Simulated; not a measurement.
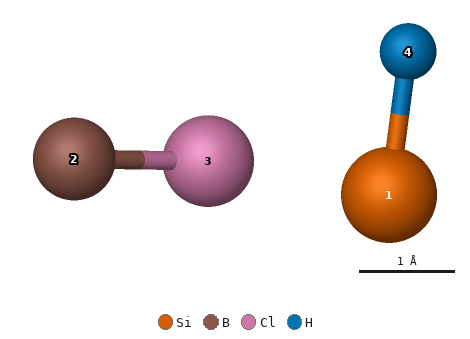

Fig. 1: The input geometry (ball-and-stick view, seen at a tilt; atoms are numbered from 1 in the order of the input).

# Run report: BSiHCl (charge −1), single-point calculation

System: BSiHCl, charge −1.
Method: RKS PBE-D4/def2-TZVPPD.

The geometry comes from this level: PBE0-D4/def2-TZVPD.

**The input**
```yaml
crystal:
  periodic: [false, false, false]
  atoms:
    - {symbol: Si, position_ang: [-0.196830, 0.777852, -1.506268]}
    - {symbol: B, position_ang: [0.394611, -1.935341, 1.551922]}
    - {symbol: Cl, position_ang: [0.133989, -0.698219, 0.366529]}
    - {symbol: H, position_ang: [-0.331771, 1.855719, -0.412193]}
basis:
  gaussian: {orbitals: "def2-TZVPPD.json"}
total_charge: -1
hamiltonian: {xc: pbe, dispersion: d4}
```

Launch command:
```bash
dft run in.yaml --threads 2 --pin off --events-out ev --progress --plain --max-ram 4352MiB
```

**The program's output**
```
Functional definition: PBE
  name "PBE"
  cite "Perdew, Burke & Ernzerhof, Phys. Rev. Lett. 77, 3865 (1996) doi:10.1103/PhysRevLett.77.3865"
  parent pbe
  parameter kappa = 0.804
  parameter beta = 0.06672455060314922
  exchange = pbe_x(kappa = kappa, mu = beta*pi^2/3)
  correlation = pbe_c(beta = beta)
853 factors; their error is unknown
mean field evaluation 1: about -21070.0611 eV, gradient 5.5e1 eV
mean field evaluation 2: about -21023.1203 eV, gradient 1.4e2 eV
mean field evaluation 4: about -21019.7821 eV, gradient 1.1e2 eV
mean field evaluation 8: about -21079.4556 eV, gradient 6.4e0 eV
mean field evaluation 16: about -21079.6395 eV, gradient 9.5e-3 eV
mean field evaluation 32: about -21077.6226 eV, gradient 4.4e-5 eV
mean field -21079.63945279 eV, -774.6624615974 hartree, gradient 3.9e-5 eV, S^2 0.000000; 4 other end points of the search recorded, 0 dependent functions left out
reference -21079.63949464 eV, -774.6624631351 hartree; 19, 19 occupied and 134, 134 virtual orbitals, 853 factors
Total energy: -21079.75828999 eV, -774.6668287838 hartree
```

**Results in brief**

- outcome: converged
- total energy: −21079.7583 eV
- mean-field energy: −21079.6395 eV
- dispersion energy: −0.1188 eV
- SCF solution under orbital rotations: stable
- hardware: 2 threads of Arm Neoverse V1, 95 GiB of memory available, shared host
- wall time: 4.2 s (CPU time 8 s)
- peak memory: 0.18 GiB
